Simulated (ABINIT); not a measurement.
# Match the bands to the compounds

CaO and CaS in one structure type (Fm3̄m), both calculated in ABINIT with the PBE functional. They differ in one element alone, O and S, which stand in one column of the periodic table. Each panel has its zero at its own valence-band top.

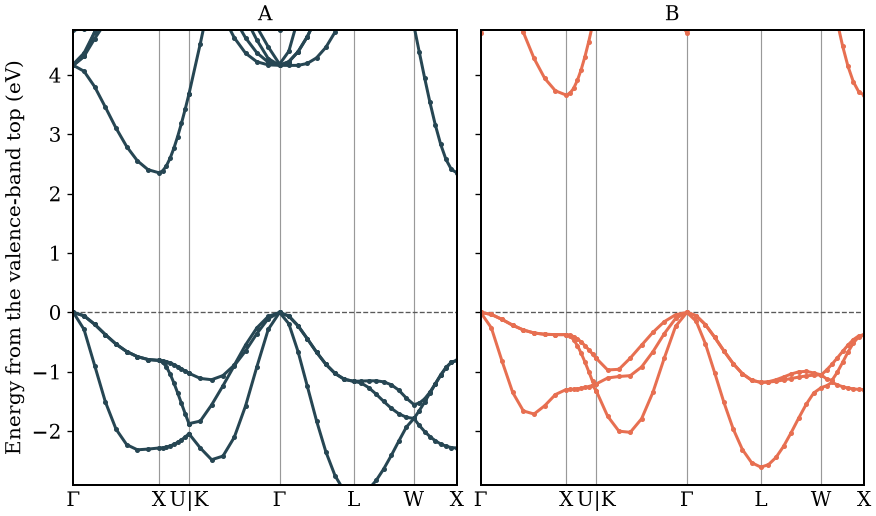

**Which panel shows which compound? The gap falls down the column in these runs.**

A is CaS and B is CaO.

| compound | a (Å) | gap on the path (eV) | kind | valence top | conduction bottom |
| --- | --- | --- | --- | --- | --- |
| CaO | 4.81 | 3.66 | indirect | Γ | X |
| CaS | 5.69 | 2.35 | indirect | Γ | X |

Both gaps are indirect on this path.

Measured cost of this study's runs, whether or not they are used above (ABINIT, PBE, 2 atoms), on shared hosts:

| run | formula | k-mesh | cutoff | hardware | wall time |
| --- | --- | --- | --- | --- | --- |
| SCF | CaO | 8×8×8 | 36 Ha | 4 MPI ranks of Arm Neoverse V2 | 7.4 s |
| bands | CaO | – | 36 Ha | 4 MPI ranks of Arm Neoverse V2 | 6.2 s |
| SCF | CaS | 6×6×6 | 28 Ha | 4 MPI ranks of Arm Neoverse V1 | 6.7 s |
| bands | CaS | – | 28 Ha | 4 MPI ranks of Arm Neoverse V1 | 13 s |

Each time is that of one step. Some steps read the files of earlier runs, which need not all be listed here.
